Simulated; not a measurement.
Run report: C2H3FOS, molecular dynamics (part 1 of 2)

C2H3FOS, computed with RKS r2SCAN-rvv10/def2-SVP.

The geometry comes from this level: PBE0-D4/def2-TZVP. Figures and captions count atoms from 1; the log counts them from 0 in places.

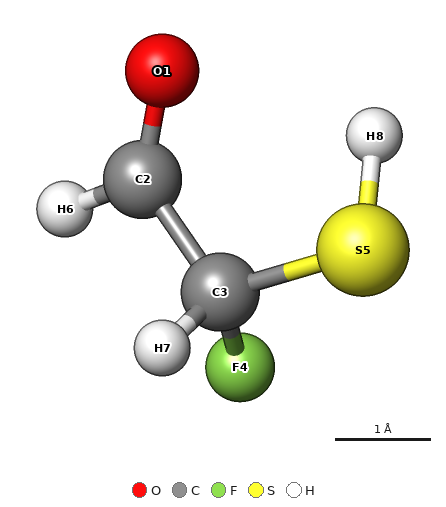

**Figure 1.** The input geometry (ball-and-stick view, seen at a tilt; atoms are numbered from 1 in the order of the input). Bond lengths as drawn: C–C 1.52 Å, C–F 1.39 Å, C–H 1.10 to 1.11 Å, C–O 1.19 Å, C–S 1.78 Å and H–S 1.34 Å.

**Input**
```yaml
crystal:
  periodic: [false, false, false]
  atoms:
    - {symbol: O, position_ang: [-0.684543, 1.591532, -0.400234]}
    - {symbol: C, position_ang: [-0.094748, 0.916677, 0.387551]}
    - {symbol: C, position_ang: [0.443689, -0.484860, 0.122849]}
    - {symbol: F, position_ang: [0.077766, -1.229153, 1.233167]}
    - {symbol: S, position_ang: [-0.088816, -1.201814, -1.415814]}
    - {symbol: H, position_ang: [0.098062, 1.251002, 1.426365]}
    - {symbol: H, position_ang: [1.539069, -0.450276, 0.113266]}
    - {symbol: H, position_ang: [-1.198379, -0.450207, -1.522949]}
basis:
  gaussian: {orbitals: def2-SVP}
hamiltonian: {xc: {name: r2SCAN}, dispersion: rvv10}
md: {timestep: 1 fs, n_steps: 50, ensemble: nve, temperature: 700, initial_velocities: maxwell_boltzmann, seed: 122}
```

Command:
```bash
dft run in.yaml --threads 2 --pin off --events-out ev --progress --plain --max-ram 4352MiB
```

**Output**
```
Functional definition: r2SCAN+rVV10
  name "r2SCAN+rVV10"
  cite "Furness, Kaplan, Ning, Perdew & Sun, J. Phys. Chem. Lett. 11, 8208 (2020) doi:10.1021/acs.jpclett.0c02405"
  cite "Furness, Kaplan, Ning, Perdew & Sun, J. Phys. Chem. Lett. 11, 9248 (2020) doi:10.1021/acs.jpclett.0c03077"
  cite "Vydrov & Van Voorhis, J. Chem. Phys. 133, 244103 (2010) doi:10.1063/1.3521275"
  cite "Sabatini, Gorni & de Gironcoli, Phys. Rev. B 87, 041108(R) (2013) doi:10.1103/PhysRevB.87.041108"
  cite "Ning et al., Phys. Rev. B 106, 075422 (2022) doi:10.1103/PhysRevB.106.075422"
  parent "r2scan"
  parameter k0 = 0.174
  parameter k1 = 0.065
  parameter a1 = 4.9479
  exchange = r2scan_x(k0 = k0, k1 = k1, a1 = a1)
  correlation = r2scan_c + rvv10(11.95, 0.0093)
986 factors; their error is unknown
mean field evaluation 1: about -17703.4440 eV, gradient 4.0e1 eV
mean field evaluation 2: about -17696.4465 eV, gradient 7.1e1 eV
mean field evaluation 4: about -17706.4517 eV, gradient 4.2e0 eV
mean field evaluation 8: about -17706.4415 eV, gradient 2.4e-1 eV
mean field evaluation 16: about -17706.4417 eV, gradient 1.6e-5 eV
mean field -17706.44165330 eV, -650.6997289017 hartree, gradient 1.7e-5 eV, S^2 0.000000; 0 other end points of the search recorded, 0 dependent functions left out
the calculation of the forces begins
reference -17706.44166002 eV, -650.6997291484 hartree; 24, 24 occupied and 65, 65 virtual orbitals, 986 factors
md step     0: t =     0.00 fs  T =   700.0 K  F+E_penalty+E_count = -17706.44165330 eV  E_kin = 0.542892 eV  conserved = -17705.89876131 eV  (28 SCF iters)
these checks for a lower state are left out or cut short: starts, cluster_reference, orbital_swaps, neighbouring_geometries, increment
986 factors; their error is unknown
mean field -17706.41401080 eV, -650.6987130585 hartree, gradient 2.2e-5 eV, S^2 0.000000; 0 other end points of the search recorded, 0 dependent functions left out
the calculation of the forces begins
reference -17706.41401756 eV, -650.6987133069 hartree; 24, 24 occupied and 65, 65 virtual orbitals, 986 factors
md step     1: t =     1.00 fs  T =   667.0 K  F+E_penalty+E_count = -17706.41401080 eV  E_kin = 0.517284 eV  conserved = -17705.89672705 eV  (30 SCF iters)
[... from here on the SCF iterations and repeated set-up lines of each step are left out, up to the last step ...]
md step     2: t =     2.00 fs  T =   550.5 K  F+E_penalty+E_count = -17706.31955068 eV  E_kin = 0.426940 eV  conserved = -17705.89261027 eV  (31 SCF iters)
md step     3: t =     3.00 fs  T =   425.3 K  F+E_penalty+E_count = -17706.21940293 eV  E_kin = 0.329872 eV  conserved = -17705.88953120 eV  (31 SCF iters)
md step     4: t =     4.00 fs  T =   352.6 K  F+E_penalty+E_count = -17706.16202588 eV  E_kin = 0.273468 eV  conserved = -17705.88855788 eV  (31 SCF iters)
md step     5: t =     5.00 fs  T =   351.6 K  F+E_penalty+E_count = -17706.16274124 eV  E_kin = 0.272685 eV  conserved = -17705.89005606 eV  (32 SCF iters)
md step     6: t =     6.00 fs  T =   392.1 K  F+E_penalty+E_count = -17706.19780857 eV  E_kin = 0.304105 eV  conserved = -17705.89370312 eV  (31 SCF iters)
md step     7: t =     7.00 fs  T =   409.1 K  F+E_penalty+E_count = -17706.21389098 eV  E_kin = 0.317246 eV  conserved = -17705.89664463 eV  (31 SCF iters)
md step     8: t =     8.00 fs  T =   365.8 K  F+E_penalty+E_count = -17706.17695273 eV  E_kin = 0.283699 eV  conserved = -17705.89325370 eV  (31 SCF iters)
md step     9: t =     9.00 fs  T =   333.9 K  F+E_penalty+E_count = -17706.14537412 eV  E_kin = 0.258954 eV  conserved = -17705.88642027 eV  (31 SCF iters)
md step    10: t =    10.00 fs  T =   414.3 K  F+E_penalty+E_count = -17706.21137901 eV  E_kin = 0.321347 eV  conserved = -17705.89003222 eV  (31 SCF iters)
md step    11: t =    11.00 fs  T =   549.8 K  F+E_penalty+E_count = -17706.32479064 eV  E_kin = 0.426422 eV  conserved = -17705.89836880 eV  (32 SCF iters)
md step    12: t =    12.00 fs  T =   600.1 K  F+E_penalty+E_count = -17706.36448019 eV  E_kin = 0.465401 eV  conserved = -17705.89907921 eV  (31 SCF iters)
md step    13: t =    13.00 fs  T =   533.8 K  F+E_penalty+E_count = -17706.30878264 eV  E_kin = 0.413993 eV  conserved = -17705.89478952 eV  (32 SCF iters)
md step    14: t =    14.00 fs  T =   420.2 K  F+E_penalty+E_count = -17706.21671483 eV  E_kin = 0.325926 eV  conserved = -17705.89078913 eV  (31 SCF iters)
md step    15: t =    15.00 fs  T =   336.4 K  F+E_penalty+E_count = -17706.14992168 eV  E_kin = 0.260887 eV  conserved = -17705.88903464 eV  (32 SCF iters)
md step    16: t =    16.00 fs  T =   317.8 K  F+E_penalty+E_count = -17706.13639052 eV  E_kin = 0.246505 eV  conserved = -17705.88988546 eV  (31 SCF iters)
md step    17: t =    17.00 fs  T =   346.8 K  F+E_penalty+E_count = -17706.16221161 eV  E_kin = 0.268972 eV  conserved = -17705.89323924 eV  (31 SCF iters)
md step    18: t =    18.00 fs  T =   359.3 K  F+E_penalty+E_count = -17706.17603116 eV  E_kin = 0.278635 eV  conserved = -17705.89739615 eV  (30 SCF iters)
md step    19: t =    19.00 fs  T =   291.1 K  F+E_penalty+E_count = -17706.12255892 eV  E_kin = 0.225747 eV  conserved = -17705.89681202 eV  (32 SCF iters)
md step    20: t =    20.00 fs  T =   177.4 K  F+E_penalty+E_count = -17706.02556632 eV  E_kin = 0.137566 eV  conserved = -17705.88800003 eV  (32 SCF iters)
md step    21: t =    21.00 fs  T =   166.0 K  F+E_penalty+E_count = -17706.01389352 eV  E_kin = 0.128773 eV  conserved = -17705.88512094 eV  (33 SCF iters)
md step    22: t =    22.00 fs  T =   294.2 K  F+E_penalty+E_count = -17706.12350463 eV  E_kin = 0.228151 eV  conserved = -17705.89535333 eV  (32 SCF iters)
md step    23: t =    23.00 fs  T =   403.2 K  F+E_penalty+E_count = -17706.21318780 eV  E_kin = 0.312671 eV  conserved = -17705.90051678 eV  (31 SCF iters)
md step    24: t =    24.00 fs  T =   386.4 K  F+E_penalty+E_count = -17706.19637203 eV  E_kin = 0.299645 eV  conserved = -17705.89672654 eV  (31 SCF iters)
md step    25: t =    25.00 fs  T =   291.8 K  F+E_penalty+E_count = -17706.11781105 eV  E_kin = 0.226301 eV  conserved = -17705.89150967 eV  (32 SCF iters)
md step    26: t =    26.00 fs  T =   214.1 K  F+E_penalty+E_count = -17706.05486930 eV  E_kin = 0.166061 eV  conserved = -17705.88880796 eV  (32 SCF iters)
md step    27: t =    27.00 fs  T =   207.8 K  F+E_penalty+E_count = -17706.05040315 eV  E_kin = 0.161148 eV  conserved = -17705.88925473 eV  (32 SCF iters)
md step    28: t =    28.00 fs  T =   263.9 K  F+E_penalty+E_count = -17706.09729379 eV  E_kin = 0.204698 eV  conserved = -17705.89259560 eV  (32 SCF iters)
md step    29: t =    29.00 fs  T =   316.8 K  F+E_penalty+E_count = -17706.14322159 eV  E_kin = 0.245683 eV  conserved = -17705.89753861 eV  (31 SCF iters)
md step    30: t =    30.00 fs  T =   281.4 K  F+E_penalty+E_count = -17706.11757437 eV  E_kin = 0.218217 eV  conserved = -17705.89935765 eV  (31 SCF iters)
md step    31: t =    31.00 fs  T =   151.4 K  F+E_penalty+E_count = -17706.00890956 eV  E_kin = 0.117411 eV  conserved = -17705.89149891 eV  (32 SCF iters)
md step    32: t =    32.00 fs  T =    74.8 K  F+E_penalty+E_count = -17705.94136109 eV  E_kin = 0.058015 eV  conserved = -17705.88334654 eV  (33 SCF iters)
md step    33: t =    33.00 fs  T =   170.5 K  F+E_penalty+E_count = -17706.02380977 eV  E_kin = 0.132242 eV  conserved = -17705.89156765 eV  (33 SCF iters)
md step    34: t =    34.00 fs  T =   317.3 K  F+E_penalty+E_count = -17706.14595484 eV  E_kin = 0.246066 eV  conserved = -17705.89988899 eV  (32 SCF iters)
md step    35: t =    35.00 fs  T =   362.4 K  F+E_penalty+E_count = -17706.17862049 eV  E_kin = 0.281036 eV  conserved = -17705.89758428 eV  (31 SCF iters)
md step    36: t =    36.00 fs  T =   317.8 K  F+E_penalty+E_count = -17706.13882176 eV  E_kin = 0.246482 eV  conserved = -17705.89233939 eV  (32 SCF iters)
md step    37: t =    37.00 fs  T =   272.6 K  F+E_penalty+E_count = -17706.10078124 eV  E_kin = 0.211394 eV  conserved = -17705.88938689 eV  (30 SCF iters)
md step    38: t =    38.00 fs  T =   285.6 K  F+E_penalty+E_count = -17706.11093496 eV  E_kin = 0.221503 eV  conserved = -17705.88943165 eV  (31 SCF iters)
md step    39: t =    39.00 fs  T =   357.6 K  F+E_penalty+E_count = -17706.16929292 eV  E_kin = 0.277339 eV  conserved = -17705.89195405 eV  (31 SCF iters)
md step    40: t =    40.00 fs  T =   438.6 K  F+E_penalty+E_count = -17706.23621030 eV  E_kin = 0.340154 eV  conserved = -17705.89605616 eV  (31 SCF iters)
md step    41: t =    41.00 fs  T =   452.1 K  F+E_penalty+E_count = -17706.24998361 eV  E_kin = 0.350655 eV  conserved = -17705.89932899 eV  (30 SCF iters)
md step    42: t =    42.00 fs  T =   353.5 K  F+E_penalty+E_count = -17706.17053270 eV  E_kin = 0.274186 eV  conserved = -17705.89634630 eV  (31 SCF iters)
md step    43: t =    43.00 fs  T =   218.8 K  F+E_penalty+E_count = -17706.05637282 eV  E_kin = 0.169702 eV  conserved = -17705.88667079 eV  (32 SCF iters)
md step    44: t =    44.00 fs  T =   204.8 K  F+E_penalty+E_count = -17706.04532958 eV  E_kin = 0.158797 eV  conserved = -17705.88653213 eV  (32 SCF iters)
md step    45: t =    45.00 fs  T =   314.0 K  F+E_penalty+E_count = -17706.13949276 eV  E_kin = 0.243560 eV  conserved = -17705.89593299 eV  (32 SCF iters)
md step    46: t =    46.00 fs  T =   398.2 K  F+E_penalty+E_count = -17706.20672274 eV  E_kin = 0.308814 eV  conserved = -17705.89790899 eV  (32 SCF iters)
md step    47: t =    47.00 fs  T =   398.8 K  F+E_penalty+E_count = -17706.20306110 eV  E_kin = 0.309258 eV  conserved = -17705.89380318 eV  (32 SCF iters)
md step    48: t =    48.00 fs  T =   373.3 K  F+E_penalty+E_count = -17706.17981735 eV  E_kin = 0.289483 eV  conserved = -17705.89033453 eV  (32 SCF iters)
md step    49: t =    49.00 fs  T =   385.8 K  F+E_penalty+E_count = -17706.18869983 eV  E_kin = 0.299190 eV  conserved = -17705.88950943 eV  (32 SCF iters)
these checks for a lower state are left out or cut short: starts, cluster_reference, orbital_swaps, neighbouring_geometries, increment
986 factors; their error is unknown
mean field -17706.24329262 eV, -650.6924392809 hartree, gradient 1.7e-5 eV, S^2 0.000000; 0 other end points of the search recorded, 0 dependent functions left out
the calculation of the forces begins
reference -17706.24329939 eV, -650.6924395297 hartree; 24, 24 occupied and 65, 65 virtual orbitals, 986 factors
986 factors; their error is unknown
mean field evaluation 416: about -17706.2433 eV, gradient 4.9e-2 eV
mean field -17706.24329262 eV, -650.6924392809 hartree, gradient 2.0e-5 eV, S^2 0.000000; 1 other end points of the search recorded, 0 dependent functions left out
the calculation of the forces begins
reference -17706.24329939 eV, -650.6924395297 hartree; 24, 24 occupied and 65, 65 virtual orbitals, 986 factors
md step    50: t =    50.00 fs  T =   454.3 K  F+E_penalty+E_count = -17706.24329262 eV  E_kin = 0.352352 eV  conserved = -17705.89094017 eV  (29 SCF iters)
```

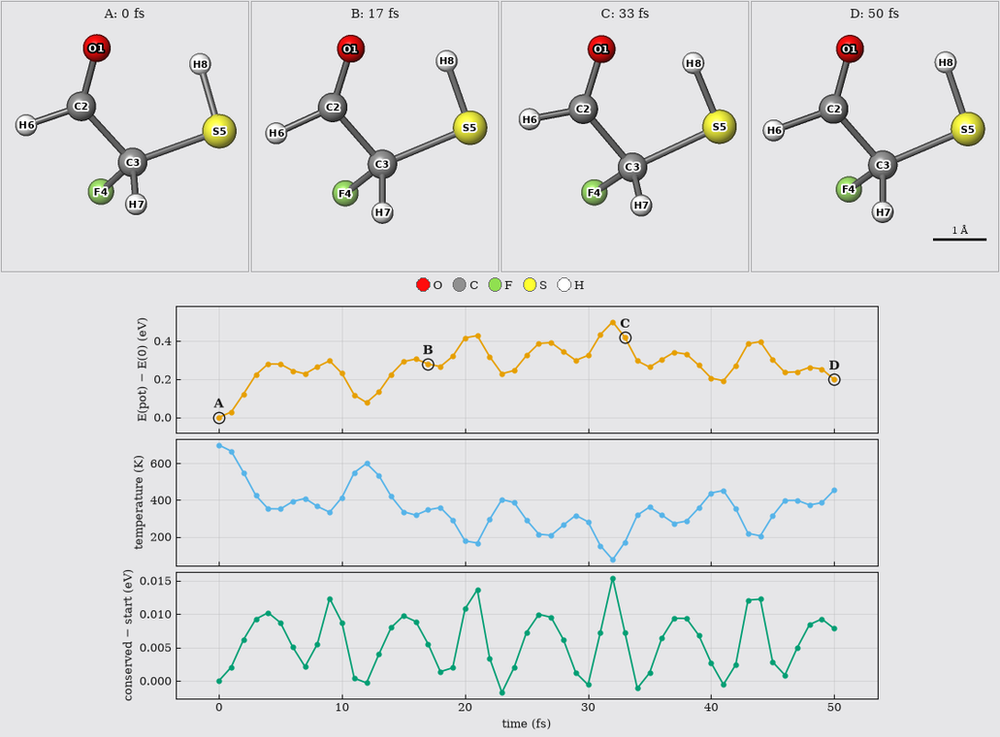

**Figure 2.** Frames of the molecular dynamics (ball-and-stick, seen at a tilt) above the curves, on which the letters mark them. The trajectory kept here has 51 frames over 50 fs. The temperature starts at 700 K, ranges from 75 to 700 K and averages 303 K over the second half. The potential energy ends 0.198 eV above its first value. The conserved quantity stays within 0.017 eV. After an unweighted best fit of the last frame on the first, the root-mean-square displacement is 0.16 Å, and O1 has moved furthest (0.29 Å).

```
Total energy: -17706.24329939 eV, -650.6924395297 hartree
Atom 0 at    -0.736877     1.476235    -0.413035 Å, force     0.100438     0.184475     0.469200 eV/Å
Atom 1 at    -0.029122     0.881969     0.356724 Å, force     0.576244     1.807071     1.649175 eV/Å
Atom 2 at     0.498618    -0.509259     0.131310 Å, force     0.376861    -0.385829     0.458929 eV/Å
Atom 3 at     0.044043    -1.195566     1.255808 Å, force    -0.236593    -0.252184     0.120549 eV/Å
Atom 4 at    -0.104639    -1.152739    -1.416120 Å, force     0.369069    -0.623666    -0.292775 eV/Å
Atom 5 at     0.317109     1.355223     1.429097 Å, force    -0.742610    -0.911270    -1.962665 eV/Å
Atom 6 at     1.609443    -0.546458     0.239989 Å, force    -0.319811     0.114612    -0.474813 eV/Å
Atom 7 at    -0.954801    -0.117835    -1.599717 Å, force    -0.123597     0.066792     0.032400 eV/Å
Dipole moment:     0.279599     0.194762     0.127748 e Å
```

**Trajectory as extended XYZ (Å, eV, eV/Å), 25 of the 51 frames kept, from step=0 to step=50**
```
8
Properties=species:S:1:pos:R:3:forces:R:3 step=0 time_fs=0.0 energy=-17706.44165 temperature=700.0
O    -0.6845    1.5915   -0.4002   -0.3897   0.3919  -0.4996
C    -0.0947    0.9167    0.3876    0.2022  -0.2882   0.0561
C     0.4437   -0.4849    0.1228   -0.1494  -0.0803   0.1987
F     0.0778   -1.2292    1.2332   -0.0676  -0.0414   0.1877
S    -0.0888   -1.2018   -1.4158    0.1449  -0.2219  -0.3398
H     0.0981    1.2510    1.4264    0.1105   0.0685   0.4163
H     1.5391   -0.4503    0.1133    0.3703   0.0278  -0.0255
H    -1.1984   -0.4502   -1.5229   -0.2212   0.1434   0.0061
8
Properties=species:S:1:pos:R:3:forces:R:3 step=2 time_fs=2.0 energy=-17706.31955 temperature=550.5
O    -0.6847    1.5794   -0.3982   -0.6442   0.5275  -1.2234
C    -0.0901    0.9011    0.3708    0.3706   0.8409   2.6365
C     0.4409   -0.4974    0.1393    0.6509   0.3172  -0.4703
F     0.0784   -1.2226    1.2444    0.1766  -0.1828   0.1746
S    -0.0907   -1.1946   -1.4218   -0.0495  -0.2335  -0.2414
H     0.0832    1.3283    1.4722    0.0522  -1.0019  -1.3791
H     1.5587   -0.4068    0.0479   -0.4636  -0.2962   0.4578
H    -1.1728   -0.3959   -1.5543   -0.0929   0.0289   0.0453
8
Properties=species:S:1:pos:R:3:forces:R:3 step=4 time_fs=4.0 energy=-17706.16203 temperature=352.6
O    -0.6864    1.5684   -0.3990   -0.6455   0.4286  -1.4742
C    -0.0844    0.8881    0.3622    0.1196   1.4906   3.1898
C     0.4400   -0.5090    0.1542    0.9337   0.7276  -1.1591
F     0.0793   -1.2165    1.2560    0.3187  -0.3643   0.2469
S    -0.0926   -1.1876   -1.4281   -0.3020  -0.1524  -0.1526
H     0.0708    1.3690    1.4690    0.1877  -1.3997  -1.6060
H     1.5620   -0.3746   -0.0001   -0.7486  -0.5700   0.8415
H    -1.1506   -0.3408   -1.5839    0.1363  -0.1604   0.1137
8
Properties=species:S:1:pos:R:3:forces:R:3 step=6 time_fs=6.0 energy=-17706.19781 temperature=392.1
O    -0.6896    1.5585   -0.4033   -0.4401   0.1630  -1.2885
C    -0.0784    0.8798    0.3635   -0.3741   1.4680   1.9957
C     0.4419   -0.5182    0.1655    0.3712   0.9831  -1.5953
F     0.0808   -1.2111    1.2681    0.3553  -0.5327   0.3377
S    -0.0949   -1.1808   -1.4346   -0.3854  -0.1286  -0.0369
H     0.0657    1.3578    1.4072    0.4008  -1.0319  -0.5284
H     1.5388   -0.3638   -0.0167   -0.1721  -0.6723   0.9429
H    -1.1235   -0.2915   -1.6091    0.2444  -0.2485   0.1728
```

Time and hardware: the run behind this (8 atoms in its input) took 3.8 min of wall time on 2 threads of Arm Neoverse V1. The host was shared, and the program was a development build.
